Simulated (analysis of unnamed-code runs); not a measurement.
# Aligning the potential for V_F in LiF, charge −1

An F vacancy in LiF (Fm3̄m), in a supercell of 54 atoms by PBEsol in SIESTA. The plot shows how the electrostatic potential at each atom differs from that in the perfect host once the defect carries the charge −1, beside the potential of a point charge in the host's dielectric, repeated with the cell.

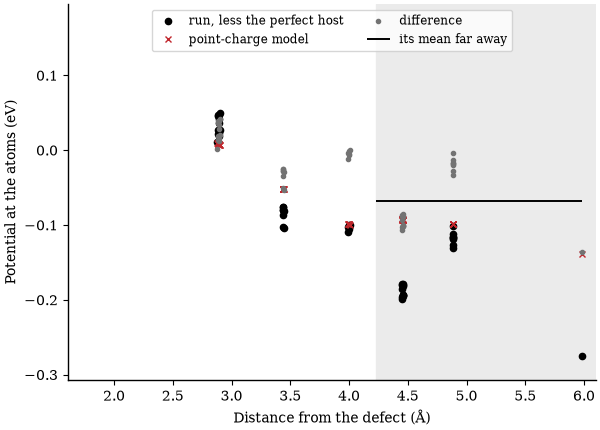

Near the defect the model needn't fit, since the charge is spread out and the atoms there have moved; far away the two should differ by a constant alone. The shaded range begins at 4.2 Å, the radius of the largest sphere that fits into the cell around the defect. Over the 21 atoms there the difference averages −0.068 eV, with a spread of 0.041 eV. The correction to the formation energy is the model's energy plus the charge times that shift: 0.293 + (−1) × (−0.068) = 0.361 eV. The marks of six atoms near the defect lie partly outside the plot.

Values given without a source come from calculations.

Measured cost of runs, whether or not they are used above, all on 1 thread of Arm Neoverse V2, shared host:

| program | run | level | formula | atoms | charge | k-mesh | cutoff | basis | runs | wall time |
| --- | --- | --- | --- | --- | --- | --- | --- | --- | --- | --- |
| Quantum ESPRESSO's pw.x | SCF | PBEsol | LiF | 2 | 0 | 14×14×14 | 1142.9 eV | – | 1 | 27 s |
| Quantum ESPRESSO's pw.x and pp.x | SCF and post-processing | PBEsol | Li27F26 | 53 | -1 to +1 | – | 1142.9 eV | – | 2 | 2.5 to 2.8 min each |
| Quantum ESPRESSO's pw.x and pp.x | SCF and post-processing | PBEsol | LiF | 54 | 0 | – | 1142.9 eV | – | 1 | 2.6 min |
| Quantum ESPRESSO's pw.x and pp.x | SCF and post-processing | PBEsol, spin-polarised | Li27F26 | 53 | 0 | – | 1142.9 eV | – | 1 | 5.7 min |
